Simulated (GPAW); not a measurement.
# Li K-edge XANES of LiMoO2 (R-3m), part 2 of 3

Aim: the dependence of the Li K near-edge features of LiMoO2 (R-3m) on volume.

GPAW 26.7.0; X-ray absorption from dipole matrix elements to empty bands, plane-wave PAW LDA.

So far. Step 2 (Ground state of the crystal): The mesh shows no gap, so the system is treated as a metal and the core electron is put at the Fermi level (neutral cell).

## Step 4: Spectrum with XCH, Li atom 4

The holes are 5.5 Å apart. In GPAW the data set carries the hole's charge, so charge=0 means a charged cell and charge=-1 a neutral one. The excited electron is kept in the cell, where it fills the lowest empty states and screens the hole. After the field has converged, empty bands are computed with the density fixed and the dipole matrix elements are summed.

The absorber has 6 O at 2.05 Å (octahedral, site symmetry -3m).

xas.py reads:

```python
import numpy as np
from ase import Atoms
from ase.parallel import parprint, paropen
from gpaw import GPAW, PW, FermiDirac, Mixer, MixerDif, setup_paths
from gpaw.test import gen
setup_paths.insert(0, '.')
gen('Li', name='fch1s', xcname='LDA', corehole=(1, 0, 1), write_xml=True)
from gpaw.mpi import world
world.barrier()

atoms = Atoms('Mo4O8Li4',
    cell=[[5.53854032, 0, 0],
     [2.76927016, -4.79651661, 0],
     [2.76927016, 1.59883887, -5.34983415]],
    scaled_positions=[[0, 0, 0],
     [0, 0.5, 0],
     [0.5, 0, 0],
     [0.5, 0.5, 0],
     [0.50721358, 0.24639321, 0.73917963],
     [0.50721358, 0.74639321, 0.73917963],
     [0.00721358, 0.24639321, 0.73917963],
     [0.00721358, 0.74639321, 0.73917963],
     [0.49278642, 0.75360679, 0.26082037],
     [0.49278642, 0.25360679, 0.26082037],
     [0.99278642, 0.75360679, 0.26082037],
     [0.99278642, 0.25360679, 0.26082037],
     [0, 0.5, 0.5],
     [0, 0, 0.5],
     [0.5, 0.5, 0.5],
     [0.5, 0, 0.5]],
    pbc=True)
atoms.calc = calc = GPAW(legacy_gpaw=True, mode=PW(500, force_complex_dtype=True), xc='LDA', setups={12: 'fch1s'},
    kpts={'size': (5, 5, 5), 'gamma': True}, occupations=FermiDirac(0.1),
    charge=-1, mixer=Mixer(0.1, 5, 50), maxiter=150,
    convergence={'density': 0.0001, 'eigenstates': 1e-6}, txt='scf.txt')
energy = atoms.get_potential_energy() + calc.get_reference_energy()
ef = calc.get_fermi_level()
out = dict(energy=energy, fermi=ef, forces=atoms.get_forces().tolist())
parprint(f'all-electron energy {energy:.4f} eV, Fermi level {ef:.4f} eV')
ev = np.array([[calc.get_eigenvalues(k, s) for k in range(len(calc.get_ibz_k_points()))] for s in range(calc.get_number_of_spins())])
out['homo'], out['lumo'], out['counts'] = ev[ev < ef].max(), ev[ev > ef].min(), sorted(set((ev < ef).sum((0, 2)).tolist()))
out['filled'] = (ev[:, 0] < ef).sum(1).tolist()

from ase.units import Ha
from gpaw.xas import dipole_matrix_elements
nb = int(calc.get_number_of_electrons() / 2) + 108
top, nb = nb, nb + 8 + nb // 12
nscf = calc.fixed_density(kpts={'size': (7, 7, 7), 'gamma': True}, nbands=nb,
    convergence={'bands': top, 'eigenstates': 5e-3}, maxiter=60, txt='nscf.txt')
cell = atoms.cell.array
ops = [cell.T @ U.T @ np.linalg.inv(cell.T) for U in nscf.wfs.kd.symmetry.op_scc]
E = np.arange(-6, 34, 0.1)
fwhm = np.interp(E, [4, 25], [0.9, 3.5])
Y, X, zero, highest = 0, 0, 1e9, 1e9
for spin in range(nscf.get_number_of_spins()):
    wfs = nscf.wfs
    mine = wfs.bd.get_slice()  # this rank's bands
    A = dipole_matrix_elements(wfs.setups[12])
    eps = np.zeros((wfs.kd.nibzkpts, nb))
    d = np.zeros((3, A.shape[1], wfs.kd.nibzkpts, nb), complex)
    for kpt in wfs.kpt_u:
        if kpt.s == spin and 12 in kpt.P_ani:
            eps[kpt.k, mine] = kpt.eps_n * Ha
            d[:, :, kpt.k, mine] = (kpt.weight * wfs.nspins / 2) ** 0.5 * np.inner(A, kpt.P_ani[12])
    world.sum(eps)
    world.sum(d)
    T = np.einsum('amkn,bmkn->abkn', d, d.conj()).real
    T = sum(np.einsum('ai,ijkn,bj->abkn', R, T, R) for R in ops) / len(ops)
    empty = eps > ef
    zero, highest = min(zero, eps[empty].min()), min(highest, eps[:, top - 1].min())
    lines = [(eps, T, empty)] if spin == 0 else lines + [(eps, T, empty)]
for eps, T, empty in lines:
    f = np.einsum('aakn->akn', T).reshape(3, -1)
    x = eps.ravel() - zero
    w = np.interp(x, E, fwhm) / 2.35482
    g = np.exp(-0.5 * ((E[:, None] - x) / w) ** 2) / (w * (2 * np.pi) ** 0.5)
    Y = Y + (f * empty.ravel()) @ g.T
    X = X + (f * ~empty.ravel()) @ g.T
out.update(E=E.round(2).tolist(), xas=Y.tolist(), xes=X.tolist(), zero=zero, valid=highest - zero, nk=len(eps), nb=nb)
for i in range(0, len(E), 10):
    parprint(f'{E[i]:7.2f}', *(f'{v:10.3e}' for v in Y[:, i]))
import json
with paropen('out.json', 'w') as f:
    json.dump(out, f)
```

The run is started by

```
> OMP_NUM_THREADS=1 mpirun -n 4 gpaw python xas.py
```

Numbers of over 12 decimals in the logs are rounded to 6 here.

What it wrote:

```text
Input parameters:
  charge: -1
  convergence: {density: 0.0001,
                eigenstates: 1e-06}
  kpts: {gamma: True,
         size: (5, 5, 5)}
  maxiter: 150
  mixer: {backend: pulay,
          beta: 0.1,
          method: separate,
          nmaxold: 5,
          weight: 50}
  mode: {ecut: 500.0,
         force_complex_dtype: True,
         name: pw}
  occupations: {fixmagmom: False,
                name: fermi-dirac,
                width: 0.1}
  setups: {12: fch1s}

Initialize ...

[... PAW data sets ...]

Reference energy: -457033.563284  # eV

Spin-paired calculation

[... convergence settings ...]
Symmetries present (total): 4
  [... symmetry matrices ...]

125 k-points: 5 x 5 x 5 Monkhorst-Pack grid
39 k-points in the irreducible part of the Brillouin zone
       k-points in crystal coordinates                weights
   0:     0.00000000    0.00000000    0.00000000          1/125
   1:     0.00000000    0.00000000    0.20000000          2/125
   2:     0.00000000    0.00000000    0.40000000          2/125
   3:     0.00000000    0.20000000   -0.40000000          2/125
   4:     0.00000000    0.20000000   -0.20000000          2/125
   5:     0.00000000    0.20000000    0.00000000          2/125
   6:     0.00000000    0.20000000    0.20000000          2/125
   7:     0.00000000    0.20000000    0.40000000          2/125
   8:     0.00000000    0.40000000   -0.40000000          2/125
   9:     0.00000000    0.40000000   -0.20000000          2/125
          ...
  38:     0.40000000    0.40000000    0.40000000          4/125

Wave functions: Plane wave expansion
  Cutoff energy: 500.000 eV
  Number of coefficients (min, max): 3592, 3626
  Pulay-stress correction: 0.000000 eV/Ang^3 (de/decut=0.000000)
  Using FFTW library
  Wavefunction extrapolation:
    Improved wavefunction reuse through dual PAW basis

Occupation numbers: Fermi-Dirac:
  width: 0.1000  # eV

Eigensolver
   Davidson(niter=2)

Densities:
  Coarse grid: 35*35*35 grid
  Fine grid: 70*70*70 grid
  Total Charge: 0.000000

Density mixing:
  Method: separate
  Backend: pulay
  Linear mixing parameter: 0.1
  old densities: 5
  Width of damping distribution: 1.1
  Damping of long wavelength oscillations: 50

[... Hamiltonian set-up ...]
Number of atoms: 16
Number of atomic orbitals: 100
Number of bands in calculation: 70
Number of valence electrons: 109
Bands to converge: occupied

... initialized

Initializing position-dependent things.

Density initialized from atomic densities
Creating initial wave functions:
  70 bands from LCAO basis set

         Mo     Mo

           Mo     Mo
             Li    OLi   O
                     O     O
               Li     Li

                  O      O

Atomic positions and initial magnetic moments

Positions:
   0 Mo     0.000000    0.000000    0.000000    ( 0.0000,  0.0000,  0.0000)
   1 Mo     1.384635   -2.398258    0.000000    ( 0.0000,  0.0000,  0.0000)
   2 Mo     2.769270    0.000000    0.000000    ( 0.0000,  0.0000,  0.0000)
   3 Mo     4.153905   -2.398258    0.000000    ( 0.0000,  0.0000,  0.0000)
   4 O      5.538540   -0.000000   -3.954488    ( 0.0000,  0.0000,  0.0000)
   5 O      6.923175   -2.398258   -3.954488    ( 0.0000,  0.0000,  0.0000)
   6 O      2.769270   -0.000000   -3.954488    ( 0.0000,  0.0000,  0.0000)
[...]
13 Li     1.384635    0.799419   -2.674917    ( 0.0000,  0.0000,  0.0000)
  14 Li     5.538540   -1.598839   -2.674917    ( 0.0000,  0.0000,  0.0000)
  15 Li     4.153905    0.799419   -2.674917    ( 0.0000,  0.0000,  0.0000)

Unit cell:
           periodic     x           y           z      points  spacing
  1. axis:    yes    5.538540    0.000000    0.000000    35     0.1176
  2. axis:    yes    2.769270   -4.796517    0.000000    35     0.1313
  3. axis:    yes    2.769270    1.598839   -5.349834    35     0.1529

  Lengths:   5.538540   5.538540   6.232645
  Angles:   90.000000  63.620352  60.000000

Effective grid spacing dv^(1/3) = 0.1491

iter:   1  -165.108414
iter:   2  -153.209782   -0.53  -1.04
iter:   3  -145.233037   -0.22  -1.18
iter:   4  -145.253814   -1.29  -1.44
iter:   5  -145.174039   -2.17  -1.50
iter:   6  -145.008037   -1.88  -1.68
iter:   7  -145.051183   -2.63  -2.15
iter:   8  -144.997428c  -2.84  -2.15
iter:   9  -144.993831   -3.31  -2.77
iter:  10  -144.993695c  -4.52  -3.13
iter:  11  -144.993691c  -5.48  -3.30
iter:  12  -144.993543c  -5.00  -3.37
iter:  13  -144.993563c  -6.20c -3.76
iter:  14  -144.993526c  -6.20c -3.85
iter:  15  -144.993529c  -6.78c -4.07c

Converged after 15 iterations.

Dipole moment: (-0.000000, 0.000000, 0.000000) |e|*Ang

Energy contributions relative to reference atoms: (reference = -457033.563284)

Kinetic:        +19.081621
Potential:      -39.331294
External:        +0.000000
XC:            -123.194687
Entropy (-ST):   -0.165174
Local:           -1.466582
SIC:             +0.000000
--------------------------
Free energy:   -145.076116
Extrapolated:  -144.993529

Showing only first 2 kpts
 Kpt  Band  Eigenvalues  Occupancy
  0    52      9.61461    1.99882
  0    53      9.61503    1.99882
  0    54     12.61635    0.00000
  0    55     12.70724    0.00000

  1    52      9.62846    1.99865
  1    53      9.62889    1.99864
  1    54     12.63027    0.00000
[...]
Fermi level: 10.35815

No gap
No difference between direct/indirect transitions

Forces in eV/Ang:
  0 Mo    0.00000    0.00000    0.00000
  1 Mo    0.00000    0.00000    0.00000
  2 Mo    0.00000    0.00000    0.00000
  3 Mo    0.00000    0.00000    0.00000
  4 O     0.00000    0.00014   -0.40381
  5 O     0.97758    0.56451    0.78832
  6 O     0.00000   -1.12870    0.78843
[...]
13 Li    0.00000    0.00000    0.00000
 14 Li    0.00000    0.00000    0.00000
 15 Li    0.00000    0.00000    0.00000
Scalar-relativistic atomic LDA calculation for Li (Lithium, Z=3)
Core hole in 1s state (1s occupation: 1.0)
300 radial gridpoints.
|------------------------------------------------|
|------------------------------------------------|
[... the atom generator's iteration count ...]

Energy contributions:
-------------------------
Kinetic:       +4.802428
XC:            -0.868730
Potential:     -8.792701
-------------------------
Total:         -4.859003

state      eigenvalue         ekin         rmax
-----------------------------------------------
1s^1.0 :    -3.111117     4.172383        0.342
2s^1.0 :    -0.451969     0.630045        2.146
2p^0.0 :    -0.373048     0.566752        1.896
-----------------------------------------------
(units: Bohr and Hartree)

Generating PAW setup
Kinetic energy of the core from tauc = 4.172937
Cutoffs:
rc(s)=2.000
rc(p)=2.000
rc(d)=2.000
rc(vbar)=1.800
rc(comp)=2.000
rc(nct)=2.000

Kinetic energy of the core states: 4.172383
Charge: 1.0
Core electrons: 1.0
Valence electrons: 1.0
Pseudo-core charge: 0.040575
Shape function alpha=2.500
Pseudo-electron charge 1.068451
state    eigenvalue         norm
--------------------------------
2s(1) :    -0.451969     1.027876
*s    :     0.548031
2p(0) :    -0.373048     0.945113
*p    :     0.626952
*d    :     0.000000
--------------------------------

Diagonalizing with gridspacing h=0.050

state   all-electron     PAW
-------------------------------
2s:      -0.451969    -0.451984
2p:      -0.373048    -0.373160
*d:                   -0.093511
*f:                   -0.020693
-------------------------------
<dir> UserWarning: Initial realspace grid (30,30,35) inconsistent with symmetries.
  warnings.warn(
<dir> UserWarning: Using symmetrized grid: (35,35,35).

  warnings.warn('Using symmetrized grid: ({},{},{}).\n'.format(*N_c))
<dir> UserWarning: Initial realspace grid (30,30,35) inconsistent with symmetries.
  warnings.warn(
<dir> UserWarning: Initial realspace grid (30,30,35) inconsistent with symmetries.
  warnings.warn(
<dir> UserWarning: Using symmetrized grid: (35,35,35).

  warnings.warn('Using symmetrized grid: ({},{},{}).\n'.format(*N_c))
<dir> UserWarning: Initial realspace grid (30,30,35) inconsistent with symmetries.
  warnings.warn(
<dir> UserWarning: Using symmetrized grid: (35,35,35).

  warnings.warn('Using symmetrized grid: ({},{},{}).\n'.format(*N_c))
<dir> UserWarning: Using symmetrized grid: (35,35,35).

  warnings.warn('Using symmetrized grid: ({},{},{}).\n'.format(*N_c))
all-electron energy -457178.5568 eV, Fermi level 10.3581 eV
[...]
31.00  1.575e-03  1.575e-03  8.348e-04
  32.00  1.291e-03  1.291e-03  8.015e-04
  33.00  1.043e-03  1.043e-03  8.428e-04
```

Elapsed: 8.2 min, on 4 MPI ranks of Arm Neoverse V1, shared host; peak memory 0.87 GiB; 33 min of CPU time.

The Li K spectrum, Li atom 4, excited-electron core hole (neutral cell) (energy from the lowest empty level; intensity scaled to a mean of 1 over the first 20 eV; polarised curves are means over the symmetry-equivalent atoms):

| E (eV) | isotropic | ε ⊥ c | ε ∥ c |
| --- | --- | --- | --- |
| -2.0 | 0.00 | 0.00 | 0.00 |
| -0.5 | 0.01 | 0.01 | 0.00 |
| 1.0 | 0.08 | 0.09 | 0.07 |
| 2.5 | 1.01 | 1.13 | 0.77 |
| 4.0 | 0.29 | 0.28 | 0.31 |
| 5.5 | 2.36 | 2.95 | 1.20 |
| 7.0 | 3.07 | 2.81 | 3.59 |
| 8.5 | 1.99 | 1.28 | 3.42 |
| 10.0 | 0.75 | 0.56 | 1.12 |
| 11.5 | 1.37 | 1.81 | 0.48 |
| 13.0 | 0.85 | 1.17 | 0.22 |
| 14.5 | 0.43 | 0.50 | 0.29 |
| 16.0 | 0.32 | 0.28 | 0.39 |
| 17.5 | 0.29 | 0.26 | 0.37 |
| 19.0 | 0.33 | 0.25 | 0.48 |
| 20.5 | 0.35 | 0.26 | 0.54 |
| 22.0 | 0.33 | 0.28 | 0.44 |
| 23.5 | 0.29 | 0.25 | 0.37 |
| 25.0 | 0.28 | 0.27 | 0.31 |
| 26.5 | 0.34 | 0.37 | 0.30 |
| 28.0 | 0.45 | 0.51 | 0.32 |
| 29.5 | 0.50 | 0.58 | 0.32 |
| 31.0 | 0.43 | 0.51 | 0.27 |

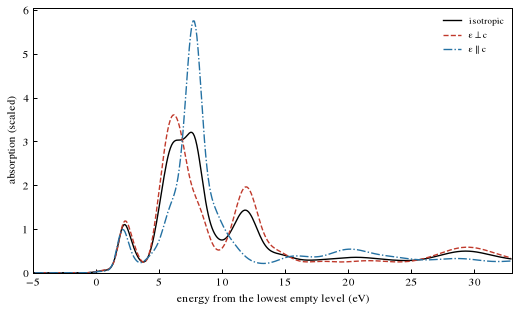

The Li K edge, Li atom 4, excited-electron core hole (neutral cell): main maxima at 2.3, 7.5 and 11.8 eV.

Main maxima below 24 eV (height): 2.3 eV (1.10), 7.5 eV (3.21), 11.8 eV (1.43) and 20.6 eV (0.35). A K edge sees empty p states on the absorber.

The total-energy difference is 56.90 eV. One term is added: -3.34 eV, since the hole is spin-paired here and a spin-polarised one costs that much less in the free atom (computed apart). The photon energy is then 53.56 eV. The tabulated edge of the element is 54.7 eV. The functional leaves an error in such absolute values: in the free atom LDA prices this hole 1.0 eV below PBE (computed apart), and PBE is itself good to a few eV.

## Step 5: Supercell without a hole, the energy reference

The cell and mesh change for the next run, so it gets a reference energy of its own.

The cell differs from the one that the last finished run ended in (a 5.539 → 5.367 Å, b 5.539 → 5.367 Å, c 6.233 → 6.040 Å).

scf.py reads:

```python
import numpy as np
from ase import Atoms
from ase.parallel import parprint, paropen
from gpaw import GPAW, PW, FermiDirac, Mixer, MixerDif, setup_paths
from gpaw.test import gen
setup_paths.insert(0, '.')
gen('Li', name='nch1s', xcname='LDA', corehole=(1, 0, 0), write_xml=True)
from gpaw.mpi import world
world.barrier()

atoms = Atoms('Mo4O8Li4',
    cell=[[5.36713417, 0, 0],
     [2.68356708, -4.64807454, 0],
     [2.68356708, 1.54935818, -5.18426806]],
    scaled_positions=[[0, 0, 0],
     [0, 0.5, 0],
     [0.5, 0, 0],
     [0.5, 0.5, 0],
     [0.50721358, 0.24639321, 0.73917963],
     [0.50721358, 0.74639321, 0.73917963],
     [0.00721358, 0.24639321, 0.73917963],
     [0.00721358, 0.74639321, 0.73917963],
     [0.49278642, 0.75360679, 0.26082037],
     [0.49278642, 0.25360679, 0.26082037],
     [0.99278642, 0.75360679, 0.26082037],
     [0.99278642, 0.25360679, 0.26082037],
     [0, 0.5, 0.5],
     [0, 0, 0.5],
     [0.5, 0.5, 0.5],
     [0.5, 0, 0.5]],
    pbc=True)
atoms.calc = calc = GPAW(legacy_gpaw=True, mode=PW(500, force_complex_dtype=True), xc='LDA', setups={12: 'nch1s'},
    kpts={'size': (6, 6, 6), 'gamma': True}, occupations=FermiDirac(0.1),
    charge=0, mixer=Mixer(0.1, 5, 50), maxiter=150,
    convergence={'density': 0.0001, 'eigenstates': 1e-6}, txt='scf.txt')
energy = atoms.get_potential_energy() + calc.get_reference_energy()
ef = calc.get_fermi_level()
out = dict(energy=energy, fermi=ef, forces=atoms.get_forces().tolist())
parprint(f'all-electron energy {energy:.4f} eV, Fermi level {ef:.4f} eV')
ev = np.array([[calc.get_eigenvalues(k, s) for k in range(len(calc.get_ibz_k_points()))] for s in range(calc.get_number_of_spins())])
out['homo'], out['lumo'], out['counts'] = ev[ev < ef].max(), ev[ev > ef].min(), sorted(set((ev < ef).sum((0, 2)).tolist()))
out['filled'] = (ev[:, 0] < ef).sum(1).tolist()
import json
with paropen('out.json', 'w') as f:
    json.dump(out, f)
```

The run is started by

```
> OMP_NUM_THREADS=1 mpirun -n 4 gpaw python scf.py
```

What it wrote:

```text
Input parameters:
  convergence: {density: 0.0001,
                eigenstates: 1e-06}
  kpts: {gamma: True,
         size: (6, 6, 6)}
  maxiter: 150
  mixer: {backend: pulay,
          beta: 0.1,
          method: separate,
          nmaxold: 5,
          weight: 50}
  mode: {ecut: 500.0,
         force_complex_dtype: True,
         name: pw}
  occupations: {fixmagmom: False,
                name: fermi-dirac,
[...]
2s(1) :    -0.105610     0.995217
*s    :     0.894390
2p(0) :    -0.041382     0.995581
*p    :     0.958618
*d    :     0.000000
--------------------------------

Diagonalizing with gridspacing h=0.050

state   all-electron     PAW
-------------------------------
2s:      -0.105610    -0.105589
2p:      -0.041382    -0.041286
*d:                    0.026692
*f:                    0.061621
-------------------------------
all-electron energy -457235.3545 eV, Fermi level 10.9616 eV
[key lines of the parts left out:]
Converged after 15 iterations.
Dipole moment: (0.000000, 0.000000, 0.000000) |e|*Ang
Free energy:   -134.463605
Fermi level: 10.96164
```

Run time: 3.3 min. Hardware: 4 MPI ranks; peak memory 0.45 GiB.

Reference energy: -457235.355 eV with the cores included.

## Step 6: Spectrum with XCH, Li atom 4

Shorter bonds are expected to push antibonding states and scattering resonances up, and longer ones down; the cell is scaled to test that.

Changed against the first core-hole run: volume scale from 1 to 0.91; the field's mesh follows (5×5×5 to 6×6×6).

xas.py, as its differences from that of step 4:

```diff
@@ -11,5 +11,5 @@
 atoms = Atoms('Mo4O8Li4',
-    cell=[[5.53854032, 0, 0],
-     [2.76927016, -4.79651661, 0],
-     [2.76927016, 1.59883887, -5.34983415]],
+    cell=[[5.36713417, 0, 0],
+     [2.68356708, -4.64807454, 0],
+     [2.68356708, 1.54935818, -5.18426806]],
     scaled_positions=[[0, 0, 0],
@@ -32,3 +32,3 @@
 atoms.calc = calc = GPAW(legacy_gpaw=True, mode=PW(500, force_complex_dtype=True), xc='LDA', setups={12: 'fch1s'},
-    kpts={'size': (5, 5, 5), 'gamma': True}, occupations=FermiDirac(0.1),
+    kpts={'size': (6, 6, 6), 'gamma': True}, occupations=FermiDirac(0.1),
     charge=-1, mixer=Mixer(0.1, 5, 50), maxiter=150,
@@ -45,3 +45,3 @@
 from gpaw.xas import dipole_matrix_elements
-nb = int(calc.get_number_of_electrons() / 2) + 108
+nb = int(calc.get_number_of_electrons() / 2) + 100
 top, nb = nb, nb + 8 + nb // 12
```

The run is started by

```
> OMP_NUM_THREADS=1 mpirun -n 4 gpaw python xas.py
```

What it wrote:

```text
Input parameters:
  charge: -1
  convergence: {density: 0.0001,
                eigenstates: 1e-06}
  kpts: {gamma: True,
         size: (6, 6, 6)}
  maxiter: 150
  mixer: {backend: pulay,
          beta: 0.1,
          method: separate,
          nmaxold: 5,
          weight: 50}
  mode: {ecut: 500.0,
         force_complex_dtype: True,
         name: pw}
  occupations: {fixmagmom: False,
[...]
*p    :     0.626952
*d    :     0.000000
--------------------------------

Diagonalizing with gridspacing h=0.050

state   all-electron     PAW
-------------------------------
2s:      -0.451969    -0.451984
2p:      -0.373048    -0.373160
*d:                   -0.093511
*f:                   -0.020693
-------------------------------
all-electron energy -457178.5927 eV, Fermi level 11.8139 eV
[...]
32.00  1.594e-03  1.594e-03  8.452e-04
  33.00  1.374e-03  1.374e-03  7.433e-04
[key lines of the parts left out:]
Converged after 15 iterations.
Dipole moment: (0.000000, 0.000000, 0.000000) |e|*Ang
Free energy:   -145.079363
Fermi level: 11.81394
```

Run time: 11 min. Hardware: 4 MPI ranks; peak memory 1.1 GiB; 42 min of CPU time.

| E (eV) | first run | this run |
| --- | --- | --- |
| -2.0 | 0.00 | 0.00 |
| -1.0 | 0.00 | 0.00 |
| 0.0 | 0.03 | 0.03 |
| 1.0 | 0.08 | 0.06 |
| 2.0 | 0.97 | 0.55 |
| 3.0 | 0.58 | 0.97 |
| 4.0 | 0.29 | 0.32 |
| 5.0 | 1.49 | 0.72 |
| 6.0 | 2.92 | 2.44 |
| 7.0 | 3.07 | 2.93 |
| 8.0 | 2.91 | 2.86 |
| 9.0 | 1.21 | 2.12 |
| 10.0 | 0.75 | 0.89 |
| 11.0 | 1.12 | 0.77 |
| 12.0 | 1.42 | 1.26 |
| 13.0 | 0.85 | 1.29 |
| 14.0 | 0.48 | 0.72 |
| 15.0 | 0.40 | 0.47 |
| 16.0 | 0.32 | 0.40 |
| 17.0 | 0.29 | 0.33 |
| 18.0 | 0.30 | 0.30 |
| 19.0 | 0.33 | 0.31 |
| 20.0 | 0.35 | 0.31 |
| 21.0 | 0.35 | 0.32 |
| 22.0 | 0.33 | 0.31 |
| 23.0 | 0.30 | 0.29 |
| 24.0 | 0.28 | 0.27 |
| 25.0 | 0.28 | 0.27 |
| 26.0 | 0.32 | 0.27 |
| 27.0 | 0.38 | 0.28 |
| 28.0 | 0.45 | 0.32 |
| 29.0 | 0.49 | 0.38 |
| 30.0 | 0.48 | 0.43 |
| 31.0 | 0.43 | 0.46 |
| 32.0 | 0.36 | 0.43 |

Against the first run the r.m.s. difference is 25 %. A shift of +0.4 eV leaves 9 %. Another feature, at 6.7 eV (3.00), becomes the highest below 16 eV; the one at 7.5 eV (3.21) is now at 8.1 eV (2.87).

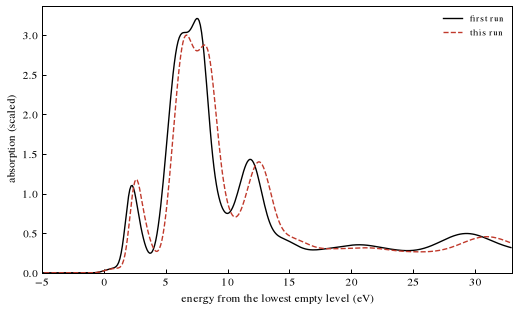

The effect of the change (volume scale from 1 to 0.91).

The photon energy of the zero moves by -0.14 eV.

[end of part 2 of 3]

[Banner, clock and machine lines of the logs are left out without a mark of their own.]

[Logs are printed without paths, hosts, clocks, repeated set-up lines and the standing remarks that a program may print on its own settings, such as how far it seeks lower states.]

[Hosts, paths, dates, database ids (printed as entryN), source tags and the programs' standing remarks are cut or masked in the printed files.]

[Lists of maxima count a maximum above −3 eV only where it reaches 4 % of the highest in the window and stands out from its surroundings by 2 % of it (1.5 % where it reaches 55 %); shoulders and weaker maxima are passed over, and of the rest the first, up to two pre-edge ones and the few strongest are named.]
